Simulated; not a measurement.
# The substitutional impurity Mg_Si in SiO2 (P3_121) at charge +1, part 2 of 2

How does the lattice of SiO2 (P3_121) respond to Mg_Si at charge +1, and which states lie at the filling edge? The model is a cell of 72 host atoms with 1 Si taken out and 1 Mg put in.

Plane-wave PAW DFT, r2SCAN; relaxation and single points of a defect supercell at fixed charge in a uniform background.

So far: The starting structure; Relaxation, r2SCAN.

**2. Relaxation, r2SCAN (continued)**

Level of this step: plane-wave PAW DFT, r2SCAN; relaxation of all atoms of a defect supercell at fixed charge in a uniform background; PAW set soft_1.

The steps of the relaxation:

```csv
step,energy less that of the first step (eV),largest force component (eV/Å)
1,0.0000,11.2153
2,-4.3489,5.8527
3,-7.0450,1.6982
4,-7.5671,0.3073
5,-7.6080,0.3407
6,-7.6269,0.0828
7,-7.6308,0.0377
8,-7.6363,0.0677
9,-7.6375,0.0328
10,-7.6379,0.0104
```

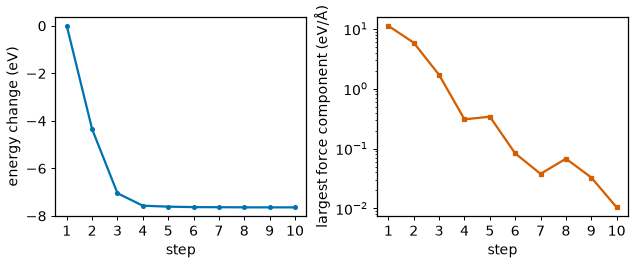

Energy and largest force along the relaxation.

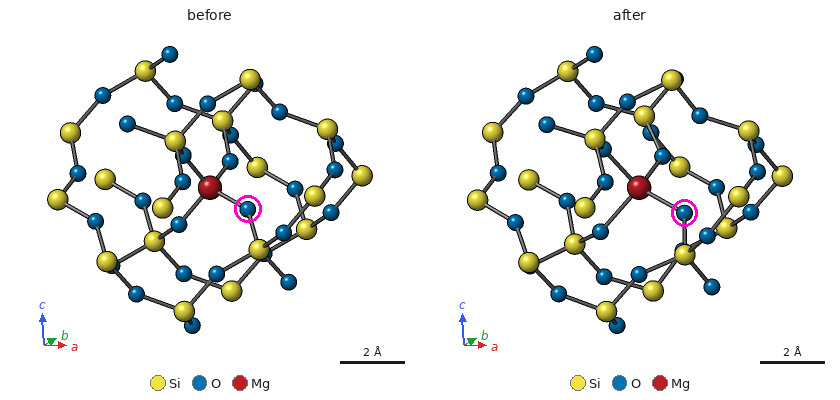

Before and after: the atoms that start within 5 Å of the centre. O9, which moves most, is ringed if it is among them.

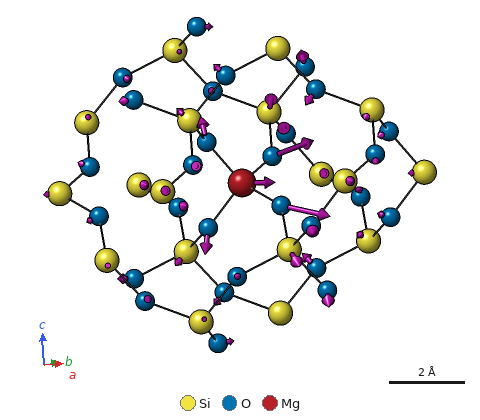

Displacements in the relaxation from the typed sites near the centre, exaggerated, the mean shift taken out; the longest in the cell stands for 0.50 Å.

The atoms that moved most (Å, from the sites as typed, ahead of the random displacement, the mean shift of all atoms taken out):

```csv
atom,dx,dy,dz,length
O9,0.426,0.231,-0.116,0.498
O14,-0.020,0.467,0.113,0.481
Si38,0.248,-0.082,-0.128,0.291
Si30,-0.192,0.167,0.127,0.285
O40,0.198,-0.119,-0.058,0.238
O34,-0.199,0.109,0.060,0.235
Mg10,0.114,0.198,-0.009,0.228
O4,0.057,-0.083,-0.204,0.227
```

The largest force component ends at 0.0104 eV/Å, within the tolerance of 0.02 eV/Å. The energy fell by 7.64 eV, counted from the randomly displaced start.

Neighbours of Mg10 at the end:

```csv
atom,distance (Å)
O16,1.892
O4,1.892
O14,1.936
O9,1.943
Si2,3.223
Si12,3.224
Si38,3.276
Si30,3.280
```

**3. Single point**

The relaxed structure is kept and the sampling changed to a 2×2×2 shifted mesh. This run also reports how far each state near the gap is spread, and the spin density at the nuclei.

The sampling is now a 2×2×2 shifted mesh.

Contents of qp1_M1.point/input.yaml:

```yaml
crystal:
  checkpoint: "../qp1_M1.relax.run"
  host: checkpoint
total_charge: 1
basis:
  ecutwfc: 500
  xc_grid: 2
hamiltonian:
  xc: r2scan
  pseudopotentials: { kind: paw, paw: { folder: soft_1 } }
kpoints:
  mp_grid: { grid: [2, 2, 2], shift: [0.5, 0.5, 0.5] }
magnetization:
  spin_polarized: true
  initial_magnetization: 1
  spin_locking: { lock_magnetization: hard }
scf:
  occupations: { method: fermi_dirac, width: 0.01 }
  max_iter: 80
output:
  forces: true
  eigenvalues: true
  charged_corrections:
    epsilon: [2.49, 2.49, 2.52]
    static_epsilon: [4.64, 4.64, 4.86]
    defect_position: [0.265514, 0.265514, 0.5]
  eigenstates: { localisation: true }
  populations: true
  efg: {}
checkpoint:
  read: "../qp1_M1.relax.run"
  write: "../qp1_M1.point.run"
  compress: false
  write_wavefunctions: false
  write_every: 100000
```

Command:

```console
$ dft run input.yaml --threads 8 --pin off --max-ram 15073MiB --backend cpu --events-out ev --progress --plain --runs-dir out
```

Numbers of over 12 decimals in the logs are rounded to 6 here.

Log:

```text
[...]
crystal.checkpoint: the structure is that of <dir>, a `relax` run, at its step 10: its result, under r2scan at a charge of 1 e; 72 atoms read, 0 with a starting moment; crystal.structure_sha256 for this input is
[...]
Crystal: 72 atoms, lattice volume = 908.797 Å³
Basis set: ecut = 500 eV, 23025 PW (Γ), exchange–correlation on 144×144×160 points (8 copies of the dense FFT grid, shifted against one another)
Bands: 267, of which v1, the nominal top of the filled ones, is band 195 counted from 1 (194 counted from 0)
Symmetry: 1 space group operations
[...]
k-points: 4 of 8 (time reversal used)
[...]
Stability of the state it starts from, as read at its close in the collinear treatment: not read, because the mixer in use, unlike msr1, does not test its closes by its own steps (another_mixer); its run was given moments
Starting moments: Σ|m| = 1 μB on 72 of 72 sites; this step starts from the density that it was given
[...]
SCF iter  10: F=-44004.846829 eV  HF=-44004.846829 eV  |F-HF|=5.89e-9  |Δ(HF+E_count)|=   9.77e-8  Δρ=2.35e-6 (↑1.77e-6 ↓2.35e-6)  dr2=7.32e-8  dr2_τ=8.73e-10  dr2_m=3.93e-9  M=1.000 μB ∫|m|=3.305 μB  ethr=2.57e-11  ⟨swp⟩=7.1  Hψ=7994  notcnv=0
SCF 1 converged in 10 iterations: F = -44004.846829 eV  dr2 = 7.32e-8
[...]
this state was not tested for a lower state beside it, because the mixer in use, unlike msr1, does not test its closes by its own steps (another_mixer; see scf.mixing.algorithm and scf.lower_state_search)
SCF converged after 10 iterations
Magnetization: 1.0000 μB (195.0000 up, 194.0000 down)
Absolute magnetization: 3.3050 μB (∫|ρ↑−ρ↓|, with the PAW one-centre terms)
[...]
Per-site moments (μB) at R_I (Å): [(-8.792046519218914e-5, 0.666647), (-0.00252374, 0.662184), (3.672483425281749e-5, 0.663741), [... 69 left out ...]
Free energy (F): -44004.846829 eV
[...]
Internal energy: -44004.846829 eV  (E = F + TS)
E sigma→0 (E₀):  -44004.846829 eV
Fermi energy:    2.425408 (↑ 2.301688, ↓ 2.425889) eV
[...]
--- Forces (eV/Å), atoms counted from 1 ---
  atom   1  Si    -0.00304780    -0.00299934    -0.00895987
  atom   2  Si     0.00667122     0.00445221     0.00710908
  [... 1 atom left out ...]
  atom   4  O      0.00901270     0.00269485     0.00395510
  [... 4 atoms left out ...]
  atom   9  O     -0.00290420    -0.00336157    -0.00319200
  atom  10  Mg    -0.00503109    -0.00156859    -0.00226340
  [... 1 atom left out ...]
  atom  12  Si     0.00510463    -0.01864739     0.00083399
  [... 1 atom left out ...]
  atom  14  O      0.00069740    -0.00217054     0.00369353
  [... 1 atom left out ...]
  atom  16  O     -0.00915457     0.00468943    -0.00140234
  [... 13 atoms left out ...]
  atom  30  Si    -0.00684389    -0.01271230    -0.01413717
  [... 1 atom left out ...]
  atom  32  O      0.00129128     0.00551971     0.00983242
  [... 5 atoms left out ...]
  atom  38  Si     0.00673510    -0.00565583     0.00221241
  [... 34 atoms left out ...]
  max |Σ_I F_I| component: 8.06e-4 eV/Å
--- PAW observables at the nuclei: V_zz in 10²¹ V/m², potentials from the cell's mean, atoms counted from 1 ---
  [... 2 lines on atoms farther from the defect left out ...]
  atom   2  Si V_zz =    -1.459878   η = 0.1593   by run symmetry: allowed
            electrostatic potential = -1354.378498 V   contact ρ = 12845.645345 e/Å³   contact ρ_s (e/Å³): all electrons -0.197549, valence -0.191405
  [... 2 lines on atoms farther from the defect left out ...]
  atom   4  O  V_zz =    +9.497879   η = 0.8544   by run symmetry: allowed
[...]
atom   9  O  V_zz =   +19.711288   η = 0.4996   by run symmetry: allowed
[...]
atom  10  Mg V_zz =    +0.932769   η = 0.1815   by run symmetry: allowed
[...]
atom  12  Si V_zz =    -1.508910   η = 0.1703   by run symmetry: allowed
[...]
atom  14  O  V_zz =   +19.057559   η = 0.5200   by run symmetry: allowed
[...]
atom  16  O  V_zz =    +9.488437   η = 0.8804   by run symmetry: allowed
[...]
atom  30  Si V_zz =    +2.200992   η = 0.7804   by run symmetry: allowed
[...]
atom  32  O  V_zz =    +8.443023   η = 0.1785   by run symmetry: allowed
[...]
atom  38  Si V_zz =    +2.378876   η = 0.7328   by run symmetry: allowed
[...]
F Makov-Payne    = n/a  (the rows are of the electrons' constant alone; dft place-levels tells what screens the charge)
[...]
--- Band table (eV; the first three rows and the last of 8) ---
[...]
[... further k-points left out ...]
--- Löwdin populations: 72 sites ---
  site symbol       q [e]    m [muB]
     0     Si      2.1919    -0.0007
     1     Si      2.2195    -0.0194
  [... 1 atom left out ...]
     3      O      6.7804     0.4563
  [... 4 atoms left out ...]
     8      O      6.5870    -0.7795
     9     Mg      8.3255    -0.0055
  [... 1 atom left out ...]
    11     Si      2.2193    -0.0176
  [... 1 atom left out ...]
    13      O      6.6018     0.7599
  [... 1 atom left out ...]
    15      O      6.7832     0.4343
  [... 13 atoms left out ...]
    29     Si      2.2051    -0.0322
  [... 1 atom left out ...]
    31      O      6.7813     0.0208
  [... 5 atoms left out ...]
    37     Si      2.2052     0.0322
  [... 34 atoms left out ...]
  spilling = 0.013097 (of n_electrons = 389.000000)
```

Elapsed: 96 s, on 8 threads of Intel Xeon Platinum 8223CL at 3.00GHz (Skylake/Cascade Lake), shared host; peak memory 10 GiB.

The column dr2 measures how far the density is from self-consistency, as an energy; F and HF (Harris–Foulkes) agree once it is small.

Under r2SCAN at a 2×2×2 shifted mesh the largest force component on this structure is 0.02 eV/Å.

From eigenstates.tsv, first k-point; energies on the run's zero. The participation number counts the atoms that a state is spread over, of 72; bands count from 0.

```csv
spin,band,energy (eV),occupation,participation,largest share on,share
down,188,1.852,1.00,25.7,O59,0.09
down,189,1.907,1.00,30.8,O36,0.07
down,190,1.924,1.00,31.3,O16,0.07
down,191,1.948,1.00,33.4,O68,0.06
down,192,1.983,1.00,31.5,O63,0.06
down,193,2.248,1.00,5.3,O16,0.30
down,194,2.603,0.00,3.2,O14,0.52
down,195,2.783,0.00,4.5,O16,0.35
down,196,9.441,0.00,66.8,O40,0.02
down,197,10.097,0.00,49.9,O40,0.04
down,198,10.199,0.00,54.3,O59,0.04
up,189,1.824,1.00,32.5,O33,0.07
up,190,1.850,1.00,24.7,O59,0.09
up,191,1.886,1.00,32.3,O31,0.06
up,192,1.920,1.00,35.0,O25,0.05
up,193,1.940,1.00,29.6,O68,0.08
up,194,1.973,1.00,29.0,O63,0.08
up,195,2.627,0.00,2.0,O9,0.69
up,196,9.427,0.00,66.9,O34,0.02
up,197,10.100,0.00,51.3,O40,0.04
up,198,10.178,0.00,55.0,O67,0.03
up,199,10.349,0.00,60.8,O26,0.03
```

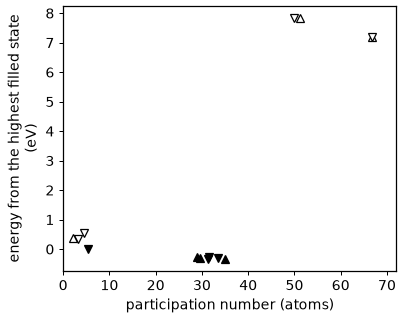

States next to the filling edge at the first k-point: energy against spread. Filled marks are occupied, open marks empty; triangles up and down are the spins.

Under r2SCAN at the first k-point of a 2×2×2 shifted mesh, the highest filled state is spin down, spread over 5 of 72 atoms, and the lowest empty one, 0.35 eV above it, is spin down, spread over 3 of 72 atoms.

Löwdin populations of the atoms near the centre, and their excess over far atoms of the same element, which can also hold differences between inequivalent host sites (the log counts sites from 0):

```
atom  distance from the centre (Å)  electrons  excess
Mg10                          0.23      8.326       -
 O16                          1.75      6.783  -0.001
  O4                          1.77      6.780  -0.004
 O14                          2.07      6.602  -0.183
  O9                          2.09      6.587  -0.197
Si12                          3.10      2.219   0.027
 Si2                          3.11      2.219   0.027
Si30                          3.34      2.205   0.013
```

The largest moments in the atoms' spheres: O9 -0.57, O14 0.55, O4 0.33, O16 0.32, O42 -0.10, O35 0.10 μB.

From the caveats of place-levels on the r2SCAN run of this state at a 2×2×2 shifted mesh, each cut to its opening words:

- charge +1 (1 μB): the far atoms show a dipole or second moment of the defect's charge, for which the correction takes or leaves out 0.062 eV: further moments aren't read, and [...]
- charge +1 (1 μB): its displacements don't fall off away from the defect: farther atoms stand 0.072 Å off the host's places
- charge +1 (1 μB): flagged: stability check not made

**4. Results**

```yaml
charge: +1
total_moment: 1.00 μB, locked in the input
energy_gained_in_the_first_finished_relaxation_of_this_state_as_set_up: 7.64 eV, from the randomly displaced start
largest_displacement_from_the_ideal_sites: 0.50 Å
neighbours_of_mg10: O 1.89, O 1.89, O 1.94, O 1.94, Si 3.22, Si 3.22, Si 3.28, Si 3.28 Å
correction_by_place_levels_image_charge_and_alignment_r2scan: 0.30 eV
move_of_mg10_off_its_site: 0.23 Å
highest_filled_state_at_the_first_k_point: spin down, spread over 5 of 72 atoms
lowest_empty_state_at_the_first_k_point: 0.35 eV above it, spin down, spread over 3 of 72 atoms
largest_moment_in_an_atom_s_sphere: -0.57 μB on O9; 1 other comes within a tenth of that
```

**Reading.** At charge +1 the cell relaxes by 7.64 eV from its start (a figure that depends in part on that start) in its first finished relaxation; after the last one (r2SCAN) atoms stand up to 0.50 Å from the ideal sites; at the first k-point the highest filled state is spread over 5 of 72 atoms and the lowest empty one lies 0.35 eV above it. place-levels (r2SCAN) holds charge +1 at 3 μB (lowest) and 1 μB (0.01 eV over the lowest), and puts (+1/0) at 0.22 eV above the valence top, with a gap of 6.60 eV. The energy fell by 7.638 eV from the randomly displaced start; against the sites as typed, O9 ends farthest off, by 0.50 Å, once the mean shift is taken out. What this leaves open: r2SCAN makes the gap too small and tends to spread out bound carriers.

[Logs are printed without paths, hosts, clocks, repeated set-up lines and the standing remarks that a program may print on its own settings, such as how far it seeks lower states.]

[Hosts, paths, dates, database ids (printed as entryN), source tags and the programs' standing remarks are cut or masked in the printed files.]

[A defect's name tells the site on which it was built; relaxed atoms can leave that site.]

[For some hosts the program warned that the k-mesh of the response run may be too coarse for force constants and the static dielectric constant; such warnings are not shown here.]
